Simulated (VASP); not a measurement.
# Which magnetic order does Cr4InCuSe8 take?

Wanted: the lowest of several collinear orders of Cr4InCuSe8. The start is a computed cell from the Materials Project.

Main program and level: VASP 6.6.1; PBE, DFT+U (Cr d 3.5 eV, Cu d 6 eV), spin-polarised, from parallel moments; plane waves and PAW (Cr_pv, In_d, Cu, Se), in the first sound run; inputs show where later runs differ.

### 1. Set-up

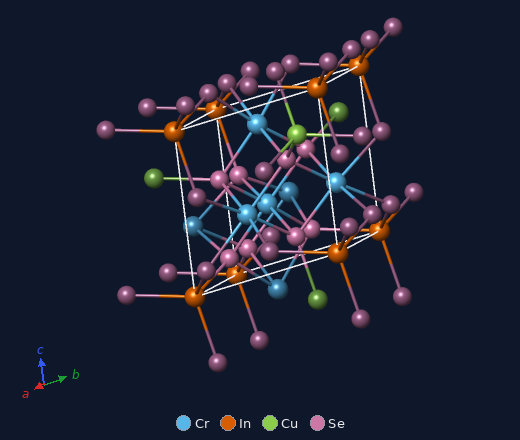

The starting structure, seen slightly off an axis (chromium blue, indium orange, copper green, selenium pink). Some periodic images of atoms are drawn too.

### 2. Magnetic order, start order ferro

Each run starts from other signs of the moments at the same geometry and cutoff; gentle mixing helps it keep them. Any wave vector in a name is a fraction of the reciprocal vectors of the first cell as typed.

Input file INCAR:

```
SYSTEM = Cr4InCuSe8
PREC = Normal
ENCUT = 360
EDIFF = 1E-06
NELM = 150
ISMEAR = -1
SIGMA = 0.05
LREAL = .FALSE.
ALGO = Normal
GGA = PE
NBANDS = 79
ISPIN = 2
MAGMOM = 3 3 3 3 0 1 0 0 0 0 0 0 0 0
LDAU = .TRUE.
LDAUTYPE = 2
LDAUL = 2 -1 2 -1
LDAUU = 3.5 0 6 0
LDAUJ = 0 0 0 0
LDAUPRINT = 1
LASPH = .TRUE.
LMAXMIX = 4
LORBIT = 11
LWAVE = .FALSE.
LCHARG = .TRUE.
KPAR = 4
AMIX = 0.2
BMIX = 1E-04
AMIX_MAG = 0.8
BMIX_MAG = 1E-04
```

Input file POSCAR:

```
Cr4InCuSe8
1.0
    0.0000000000      5.3193774800      5.3193774800
    5.3193774800      0.0000000000      5.3193774800
    5.3193774800      5.3193774800      0.0000000000
Cr In Cu Se
4 1 1 8
Direct
    0.8613274600      0.3795575100      0.3795575100
    0.3795575100      0.3795575100      0.8613274600
    0.3795575100      0.3795575100      0.3795575100
    0.3795575100      0.8613274600      0.3795575100
    0.0000000000      0.0000000000      0.0000000000
    0.7500000000      0.7500000000      0.7500000000
    0.6169255000      0.1492235000      0.6169255000
    0.1391338300      0.1391338300      0.1391338300
    0.1391338300      0.1391338300      0.5825985100
    0.1391338300      0.5825985100      0.1391338300
    0.1492235000      0.6169255000      0.6169255000
    0.6169255000      0.6169255000      0.6169255000
    0.5825985100      0.1391338300      0.1391338300
    0.6169255000      0.6169255000      0.1492235000
```

Input file KPOINTS:

```
Automatic mesh
0
Gamma
4 4 4
0 0 0
```

Potentials, in the order of the species: Cr_pv, In_d, Cu and Se (PBE family, release 64).

The run is started by

```bash
$ mpirun -np 4 vasp_std
```

The log of the run:

```text
[banner, memory and clock lines left out]
running    4 mpi-ranks, on    1 nodes
 distrk:  each k-point on    1 cores,    4 groups
 distr:  one band on    1 cores,    1 groups

 POSCAR found type information on POSCAR CrInCuSe
 POSCAR found :  4 types and      14 ions
 LDA part: xc-table for (Slater+PW92), standard interpolation
 POSCAR, INCAR and KPOINTS ok, starting setup
 FFT: planning ... GRIDC
 FFT: planning ... GRID_SOFT
 FFT: planning ... GRID
 WAVECAR not read
 entering main loop
       N       E                     dE             d eps       ncg     rms          rms(c)
DAV:   1     0.115731946248E+04    0.11573E+04   -0.46803E+04  2840   0.121E+03
DAV:   2     0.101572880866E+03   -0.10557E+04   -0.10037E+04  2552   0.382E+02
DAV:   3    -0.577869521356E+02   -0.15936E+03   -0.14793E+03  3050   0.153E+02
DAV:   4    -0.698502365648E+02   -0.12063E+02   -0.11865E+02  3304   0.438E+01
DAV:   5    -0.704026455047E+02   -0.55241E+00   -0.55081E+00  3768   0.997E+00    0.256E+01
DAV:   6    -0.688170929431E+02    0.15856E+01   -0.30786E+01  3523   0.325E+01    0.155E+01
DAV:   7    -0.691849964558E+02   -0.36790E+00   -0.39964E+00  3668   0.246E+01    0.101E+01
DAV:   8    -0.693541252863E+02   -0.16913E+00   -0.15459E+00  3808   0.107E+01    0.675E+00
DAV:   9    -0.694617745401E+02   -0.10765E+00   -0.40886E-01  3171   0.295E+00    0.407E+00
DAV:  10    -0.694920447428E+02   -0.30270E-01   -0.81391E-02  3616   0.279E+00    0.140E+00
DAV:  11    -0.695008174688E+02   -0.87727E-02   -0.24934E-02  3905   0.171E+00    0.445E-01
DAV:  12    -0.695017201757E+02   -0.90271E-03   -0.49793E-03  3512   0.421E-01    0.239E-01
DAV:  13    -0.695021964515E+02   -0.47628E-03   -0.19940E-03  3401   0.182E-01    0.138E-01
DAV:  14    -0.695022732246E+02   -0.76773E-04   -0.17305E-04  3745   0.725E-02    0.968E-02
DAV:  15    -0.695023845986E+02   -0.11137E-03   -0.10312E-04  3456   0.592E-02    0.410E-02
DAV:  16    -0.695023916289E+02   -0.70303E-05   -0.30613E-05  2816   0.241E-02    0.167E-02
DAV:  17    -0.695023924040E+02   -0.77509E-06   -0.63753E-06  2992   0.113E-02
   1 F= -.69502392E+02 E0= -.69500888E+02  d E =-.300889E-02  mag=    11.9813
```

Wall time 48 s (4 MPI ranks of Intel Xeon 6975P-C (Granite Rapids), shared host); peak memory 1.4 GiB; 3.1 min of CPU time.

Lines that name or quote the potential files are left out of all logs, and their timing lines are given in words.

From OUTCAR (step 2):

```text
ion  position               nearest neighbor table
   1  0.861  0.380  0.380-   7 2.53  14 2.53  12 2.53   8 2.57   9 2.57  10 2.57
   2  0.380  0.380  0.861-   7 2.53  11 2.53  12 2.53   8 2.57  10 2.57  13 2.57
   3  0.380  0.380  0.380-   7 2.53  11 2.53  14 2.53   9 2.57  13 2.57  10 2.57
   4  0.380  0.861  0.380-  11 2.53  14 2.53  12 2.53   8 2.57  13 2.57   9 2.57
   5  0.000  0.000  0.000-   8 2.56   9 2.56  10 2.56  13 2.56
   6  0.750  0.750  0.750-   7 2.45  11 2.45  12 2.45  14 2.45
   7  0.617  0.149  0.617-   6 2.45   2 2.53   1 2.53   3 2.53
   8  0.139  0.139  0.139-   5 2.56   2 2.57   4 2.57   1 2.57
   9  0.139  0.139  0.583-   5 2.56   3 2.57   4 2.57   1 2.57
  10  0.139  0.583  0.139-   5 2.56   3 2.57   1 2.57   2 2.57
  11  0.149  0.617  0.617-   6 2.45   4 2.53   2 2.53   3 2.53
  12  0.617  0.617  0.617-   6 2.45   2 2.53   4 2.53   1 2.53
  13  0.583  0.139  0.139-   5 2.56   3 2.57   4 2.57   2 2.57
  14  0.617  0.617  0.149-   6 2.45   4 2.53   1 2.53   3 2.53

  LATTYP: Found a face centered cubic cell.
 ALAT       =    10.6387549600

 Subroutine GETGRP returns: Found 24 space group operations
 (whereof 24 operations were pure point group operations)

The static configuration has the point symmetry T_d .

 Found      8 irreducible k-points:

   k-points           NKPTS =      8   k-points in BZ     NKDIM =      8   number of bands    NBANDS=     79

   dimension x,y,z NGX =    36 NGY =   36 NGZ =   36
   dimension x,y,z NGXF=    72 NGYF=   72 NGZF=   72

   ENCUT  =  360.0 eV  26.46 Ry    5.14 a.u.  11.64 11.64 11.64*2*pi/ulx,y,z

   NELECT =     120.0000    total number of electrons

 k-points in reciprocal lattice and weights: Automatic mesh
   0.00000000  0.00000000  0.00000000       0.016
   0.25000000  0.00000000  0.00000000       0.125
   0.50000000  0.00000000  0.00000000       0.062
   0.25000000  0.25000000  0.00000000       0.094
   0.50000000  0.25000000  0.00000000       0.375
  -0.25000000  0.25000000  0.00000000       0.188
   0.50000000  0.50000000  0.00000000       0.047
  -0.25000000  0.50000000  0.25000000       0.094

atom =   1  type =  1  l = 2

 onsite density matrix

spin component  1

  0.9096  0.0038  0.0134 -0.0038  0.0000
  0.0038  0.9096  0.0067  0.0038 -0.0116
  0.0134  0.0067  0.4438 -0.0067 -0.0000
 -0.0038  0.0038 -0.0067  0.9096 -0.0116
  0.0000 -0.0116 -0.0000 -0.0116  0.4438

spin component  2

  0.0268 -0.0004  0.0012  0.0004 -0.0000
 -0.0004  0.0268  0.0006 -0.0004 -0.0010
  0.0012  0.0006  0.1754 -0.0006  0.0000
  0.0004 -0.0004 -0.0006  0.0268 -0.0010
 -0.0000 -0.0010  0.0000 -0.0010  0.1754

 occupancies and eigenvectors

  o =  0.0264  v =  0.0000  0.0000  0.0000  0.0000  0.0000 -0.1893 -0.7825  0.0022 -0.5932 -0.0092      0.0000  0.0000  0.0000  0.0000  0.0000  0.0000  0.0000  0.0000  0.0000  0.0000
  o =  0.0264  v =  0.0000  0.0000  0.0000  0.0000  0.0000 -0.7942 -0.2332  0.0092  0.5610  0.0022      0.0000  0.0000  0.0000  0.0000  0.0000  0.0000  0.0000  0.0000  0.0000  0.0000
  o =  0.0277  v =  0.0000  0.0000  0.0000  0.0000  0.0000  0.5774 -0.5774 -0.0000  0.5774  0.0000      0.0000  0.0000  0.0000  0.0000  0.0000  0.0000  0.0000  0.0000  0.0000  0.0000
  o =  0.1754  v =  0.0000  0.0000  0.0000  0.0000  0.0000 -0.0073 -0.0059 -0.9430  0.0014  0.3327      0.0000  0.0000  0.0000  0.0000  0.0000  0.0000  0.0000  0.0000  0.0000  0.0000
  o =  0.1754  v =  0.0000  0.0000  0.0000  0.0000  0.0000  0.0026 -0.0050  0.3327 -0.0076  0.9430      0.0000  0.0000  0.0000  0.0000  0.0000  0.0000  0.0000  0.0000  0.0000  0.0000
  o =  0.4432  v = -0.0114  0.0169  0.4006  0.0283  0.9156  0.0000  0.0000  0.0000  0.0000  0.0000      0.0000  0.0000  0.0000  0.0000  0.0000  0.0000  0.0000  0.0000  0.0000  0.0000
  o =  0.4432  v = -0.0261 -0.0230  0.9156  0.0032 -0.4006  0.0000  0.0000  0.0000  0.0000  0.0000      0.0000  0.0000  0.0000  0.0000  0.0000  0.0000  0.0000  0.0000  0.0000  0.0000
  o =  0.9021  v = -0.5774  0.5774 -0.0000 -0.5774  0.0000  0.0000  0.0000  0.0000  0.0000  0.0000      0.0000  0.0000  0.0000  0.0000  0.0000  0.0000  0.0000  0.0000  0.0000  0.0000
  o =  0.9139  v =  0.4932 -0.3164  0.0211 -0.8096  0.0278  0.0000  0.0000  0.0000  0.0000  0.0000      0.0000  0.0000  0.0000  0.0000  0.0000  0.0000  0.0000  0.0000  0.0000  0.0000
  o =  0.9139  v =  0.6501  0.7522  0.0278  0.1021 -0.0211  0.0000  0.0000  0.0000  0.0000  0.0000      0.0000  0.0000  0.0000  0.0000  0.0000  0.0000  0.0000  0.0000  0.0000  0.0000

atom =   2  type =  1  l = 2

 onsite density matrix

spin component  1

  0.9096  0.0038 -0.0134  0.0038  0.0000
  0.0038  0.9096 -0.0067 -0.0038  0.0116
 -0.0134 -0.0067  0.4438 -0.0067  0.0000
  0.0038 -0.0038 -0.0067  0.9096 -0.0116
  0.0000  0.0116  0.0000 -0.0116  0.4438

spin component  2

  0.0268 -0.0004 -0.0012 -0.0004 -0.0000
 -0.0004  0.0268 -0.0006  0.0004  0.0010
 -0.0012 -0.0006  0.1754 -0.0006 -0.0000
 -0.0004  0.0004 -0.0006  0.0268 -0.0010
 -0.0000  0.0010 -0.0000 -0.0010  0.1754

 occupancies and eigenvectors

  o =  0.0264  v =  0.0000  0.0000  0.0000  0.0000  0.0000 -0.5470 -0.7984 -0.0063  0.2514  0.0070      0.0000  0.0000  0.0000  0.0000  0.0000  0.0000  0.0000  0.0000  0.0000  0.0000
  o =  0.0264  v =  0.0000  0.0000  0.0000  0.0000  0.0000 -0.6061  0.1707 -0.0070 -0.7768 -0.0063      0.0000  0.0000  0.0000  0.0000  0.0000  0.0000  0.0000  0.0000  0.0000  0.0000
  o =  0.0277  v =  0.0000  0.0000  0.0000  0.0000  0.0000  0.5774 -0.5774 -0.0000 -0.5774 -0.0000      0.0000  0.0000  0.0000  0.0000  0.0000  0.0000  0.0000  0.0000  0.0000  0.0000
  o =  0.1754  v =  0.0000  0.0000  0.0000  0.0000  0.0000 -0.0077 -0.0036  0.9991 -0.0041  0.0402      0.0000  0.0000  0.0000  0.0000  0.0000  0.0000  0.0000  0.0000  0.0000  0.0000
  o =  0.1754  v =  0.0000  0.0000  0.0000  0.0000  0.0000  0.0003  0.0068 -0.0402 -0.0065  0.9991      0.0000  0.0000  0.0000  0.0000  0.0000  0.0000  0.0000  0.0000  0.0000  0.0000
  o =  0.4432  v = -0.0038 -0.0264 -0.1347  0.0225  0.9903  0.0000  0.0000  0.0000  0.0000  0.0000      0.0000  0.0000  0.0000  0.0000  0.0000  0.0000  0.0000  0.0000  0.0000  0.0000
  o =  0.4432  v = -0.0283 -0.0108 -0.9903 -0.0175 -0.1347  0.0000  0.0000  0.0000  0.0000  0.0000      0.0000  0.0000  0.0000  0.0000  0.0000  0.0000  0.0000  0.0000  0.0000  0.0000
  o =  0.9021  v =  0.5774 -0.5774 -0.0000 -0.5774  0.0000  0.0000  0.0000  0.0000  0.0000  0.0000      0.0000  0.0000  0.0000  0.0000  0.0000  0.0000  0.0000  0.0000  0.0000  0.0000
  o =  0.9139  v = -0.2505  0.5473  0.0107 -0.7978  0.0332  0.0000  0.0000  0.0000  0.0000  0.0000      0.0000  0.0000  0.0000  0.0000  0.0000  0.0000  0.0000  0.0000  0.0000  0.0000
[...]
o =  0.9442  v =  0.0000  0.0000 -0.9220 -0.0000  0.3872  0.0000  0.0000  0.0000  0.0000  0.0000      0.0000  0.0000  0.0000  0.0000  0.0000  0.0000  0.0000  0.0000  0.0000  0.0000
  o =  0.9527  v =  0.0000  0.0000  0.0000  0.0000  0.0000  0.0000  0.0000 -0.9942 -0.0000 -0.1072      0.0000  0.0000  0.0000  0.0000  0.0000  0.0000  0.0000  0.0000  0.0000  0.0000
  o =  0.9527  v =  0.0000  0.0000  0.0000  0.0000  0.0000  0.0000 -0.0000 -0.1072  0.0000  0.9942      0.0000  0.0000  0.0000  0.0000  0.0000  0.0000  0.0000  0.0000  0.0000  0.0000
  o =  0.9547  v =  0.0000  0.0000  0.0000  0.0000  0.0000  1.0000  0.0000  0.0000  0.0000  0.0000      0.0000  0.0000  0.0000  0.0000  0.0000  0.0000  0.0000  0.0000  0.0000  0.0000
  o =  0.9547  v =  0.0000  0.0000  0.0000  0.0000  0.0000  0.0000 -0.8244 -0.0000  0.5660 -0.0000      0.0000  0.0000  0.0000  0.0000  0.0000  0.0000  0.0000  0.0000  0.0000  0.0000
  o =  0.9547  v =  0.0000  0.0000  0.0000  0.0000  0.0000  0.0000 -0.5660 -0.0000 -0.8244 -0.0000      0.0000  0.0000  0.0000  0.0000  0.0000  0.0000  0.0000  0.0000  0.0000  0.0000

 average (electrostatic) potential at core
       1 -71.8949       2 -71.8949       3 -71.8949       4 -71.8949       5 -96.9856
       6 -64.1252       7 -53.2083       8 -53.6032       9 -53.6032      10 -53.6032
      11 -53.2083      12 -53.2083      13 -53.6032      14 -53.2083

 E-fermi :   4.6418

 spin component 1
 k-point     1 :       0.0000    0.0000    0.0000
  band No.  band energies     occupation
    ...
     62       2.9566      1.00000
     63       2.9566      1.00000
     64       4.5343      0.89554
     65       4.5343      0.89554
     66       4.5343      0.89551
     67       5.4340      0.00000
     68       6.4483      0.00000
     69       6.4483      0.00000
     70       6.4484      0.00000
     71       6.6598      0.00000
    ...

 k-point     2 :       0.2500    0.0000    0.0000
  band No.  band energies     occupation
    ...
     62       3.1533      1.00000
     63       3.1534      1.00000
     64       3.6680      1.00000
     65       4.4413      0.98216
     66       4.4414      0.98216
     67       5.5458      0.00000
     68       5.9946      0.00000
     69       5.9947      0.00000
     70       6.3721      0.00000
     71       6.3722      0.00000
    ...

 k-point     3 :       0.5000    0.0000    0.0000
  band No.  band energies     occupation
    ...
     62       3.2555      1.00000
     63       3.5955      1.00000
     64       3.5955      1.00000
     65       4.1299      0.99996
     66       4.1299      0.99996
     67       5.3141      0.00000
     68       5.6197      0.00000
     69       5.6198      0.00000
     70       6.1582      0.00000
     71       6.1583      0.00000
    ...

 k-point     4 :       0.2500    0.2500    0.0000
  band No.  band energies     occupation
    ...
     62       3.1484      1.00000
     63       3.1484      1.00000
     64       3.6284      1.00000
     65       4.3374      0.99773
     66       4.3374      0.99773
     67       5.2604      0.00000
     68       5.8820      0.00000
     69       5.8820      0.00000
     70       5.9649      0.00000
     71       6.4778      0.00000
    ...

 k-point     5 :       0.5000    0.2500    0.0000
  band No.  band energies     occupation
    ...
     62       3.2150      1.00000
     63       3.4208      1.00000
     64       3.5389      1.00000
     65       3.9775      1.00000
     66       4.0820      0.99999
     67       5.2118      0.00001
     68       5.4549      0.00000
     69       5.5533      0.00000
     70       5.9255      0.00000
     71       6.0248      0.00000
    ...

 k-point     6 :      -0.2500    0.2500    0.0000
  band No.  band energies     occupation
    ...
     62       3.1568      1.00000
     63       3.2601      1.00000
     64       3.4856      1.00000
     65       4.1579      0.99994
     66       4.1636      0.99993
     67       5.4159      0.00000
     68       5.6739      0.00000
     69       5.7729      0.00000
     70       5.9561      0.00000
     71       6.0644      0.00000
    ...

  Total        6.3338637      6.3338637      6.3338637     -0.0000000      0.0000000      0.0000000
  in kB       33.7106300     33.7106300     33.7106300     -0.0000000      0.0000000      0.0000000
  external PRESSURE =      33.7106300 kB  Pullay stress =       0.0000000 kB

  energy-cutoff  :      360.00
  volume of cell :      301.03
      direct lattice vectors                 reciprocal lattice vectors
     0.000000000  5.319377480  5.319377480    -0.093995961  0.093995961  0.093995961
     5.319377480  0.000000000  5.319377480     0.093995961 -0.093995961  0.093995961
     5.319377480  5.319377480  0.000000000     0.093995961  0.093995961 -0.093995961

 POSITION                                       TOTAL-FORCE (eV/Angst)
 -----------------------------------------------------------------------------------
      4.03802      6.60074      6.60074        -0.002165      0.002165      0.002165
      6.60074      6.60074      4.03802         0.002165      0.002165     -0.002165
      4.03802      4.03802      4.03802        -0.002165     -0.002165     -0.002165
      6.60074      4.03802      6.60074         0.002165     -0.002165      0.002165
      0.00000      0.00000      0.00000         0.000000      0.000000      0.000000
      7.97907      7.97907      7.97907         0.000000      0.000000      0.000000
      4.07544      6.56332      4.07544        -0.094257      0.094257     -0.094257
      1.48021      1.48021      1.48021        -0.023622     -0.023622     -0.023622
      3.83917      3.83917      1.48021         0.023622      0.023622     -0.023622
      3.83917      1.48021      3.83917         0.023622     -0.023622      0.023622
      6.56332      4.07544      4.07544         0.094257     -0.094257     -0.094257
      6.56332      6.56332      6.56332         0.094257      0.094257      0.094257
      1.48021      3.83917      3.83917        -0.023622      0.023622      0.023622
      4.07544      4.07544      6.56332        -0.094257     -0.094257      0.094257
 -----------------------------------------------------------------------------------
    total drift:                                0.000082      0.000082      0.000089

  FREE ENERGIE OF THE ION-ELECTRON SYSTEM (eV)
  ---------------------------------------------------
  free  energy   TOTEN  =       -69.5023924040 eV

  energy  without entropy=      -69.4993835106  energy(sigma->0) =      -69.50088796

 total charge
# of ion       s       p       d       tot
------------------------------------------
    1        0.275   6.251   4.024  10.550
    2        0.275   6.251   4.024  10.550
    3        0.275   6.251   4.024  10.550
    4        0.275   6.251   4.024  10.550
    5        0.826   0.696   9.915  11.436
    6        0.326   0.275   9.455  10.057
    7        1.445   2.415   0.035   3.895
    8        1.448   2.427   0.032   3.907
    9        1.448   2.427   0.032   3.907
   10        1.448   2.427   0.032   3.907
   11        1.445   2.415   0.035   3.895
   12        1.445   2.415   0.035   3.895
   13        1.448   2.427   0.032   3.907
   14        1.445   2.415   0.035   3.895
--------------------------------------------------
tot         13.825  45.339  35.736  94.900

 magnetization (x)
# of ion       s       p       d       tot
------------------------------------------
    1        0.046   0.039   3.176   3.261
    2        0.046   0.039   3.176   3.261
    3        0.046   0.039   3.176   3.261
    4        0.046   0.039   3.176   3.261
    5        0.009   0.017  -0.004   0.023
    6       -0.001  -0.006  -0.061  -0.068
    7       -0.009  -0.191   0.008  -0.192
    8       -0.007  -0.123   0.008  -0.122
    9       -0.007  -0.123   0.008  -0.122
   10       -0.007  -0.123   0.008  -0.122
   11       -0.009  -0.191   0.008  -0.192
   12       -0.009  -0.191   0.008  -0.192
   13       -0.007  -0.123   0.008  -0.122
   14       -0.009  -0.191   0.008  -0.192
--------------------------------------------------
tot          0.129  -1.090  12.704  11.743

[... 6 further parts left out ...]
```

The magnetic state follows from one typed start and may not be the lowest. The gap is read on the k-mesh alone, so it is an upper bound where the band edges lie off the mesh. The gap is under twice the smearing width, so the edge states are partly filled and the run can't tell a small gap from a semimetal.

This step gave:

* electronic cycles: 17
* electrons: 120
* free energy (TOTEN): -69.5024 eV
* energy at zero smearing: -69.5009 eV
* Fermi energy: 4.642 eV
* moment of the cell, from the last line of the log: 11.98 μB
* metallic: no
* gap on the k-mesh: 0.07310 eV
* least direct gap on the k-mesh: 0.07310 eV

Spin moment in the PAW sphere by atom:

```tsv
atom	spin moment in the PAW sphere (μB)
Cr1	3.26
Cr2	3.26
Cr3	3.26
Cr4	3.26
In5	0.02
Cu6	-0.07
Se7	-0.19
Se8	-0.12
Se9	-0.12
Se10	-0.12
Se11	-0.19
Se12	-0.19
Se13	-0.12
Se14	-0.19
```

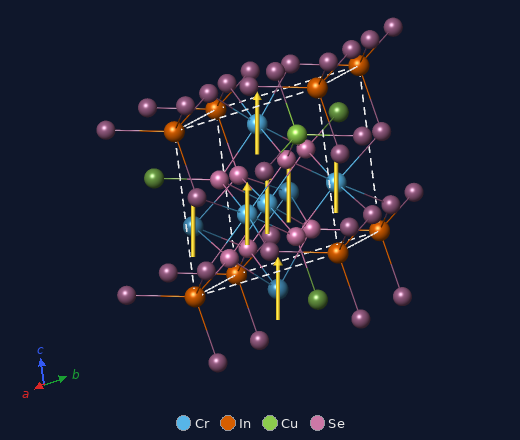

Spin moment in the PAW sphere as arrows, the longest 3.26 μB. Up and down stand for the sign. Arrows give size and sign along the axis of quantisation, drawn up and down the page. Some periodic images of atoms are drawn too.

Force by atom:

```tsv
atom	x (eV/Å)	y (eV/Å)	z (eV/Å)	size
Cr1	-0.002	0.002	0.002	0.004
Cr2	0.002	0.002	-0.002	0.004
Cr3	-0.002	-0.002	-0.002	0.004
Cr4	0.002	-0.002	0.002	0.004
In5	0.000	0.000	0.000	0.000
Cu6	0.000	0.000	0.000	0.000
Se7	-0.094	0.094	-0.094	0.163
Se8	-0.024	-0.024	-0.024	0.041
Se9	0.024	0.024	-0.024	0.041
Se10	0.024	-0.024	0.024	0.041
Se11	0.094	-0.094	-0.094	0.163
Se12	0.094	0.094	0.094	0.163
Se13	-0.024	0.024	0.024	0.041
Se14	-0.094	-0.094	0.094	0.163
```

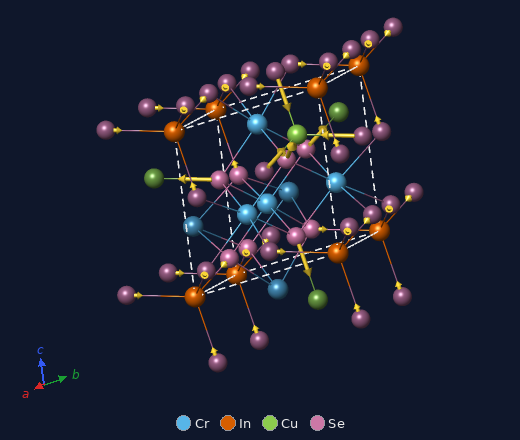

Force as arrows, the longest 0.163 eV/Å. Some periodic images of atoms are drawn too.

(Continued in part 2 of 3.)

[Lines on the potential files, build, host, timing and source positions are cut from VASP's logs without a mark.]

[Logs are printed without paths, hosts, clocks, repeated set-up lines and the standing remarks that a program may print on its own settings, such as how far it seeks lower states.]

[Hosts, paths, dates, database ids (printed as entryN), source tags and the programs' standing remarks are cut or masked in the printed files.]

[Runs that stopped without an error message from VASP are left out.]

[In band tables of VASP the shares of atoms and orbitals are scaled to a sum of 1 inside the atoms' spheres.]
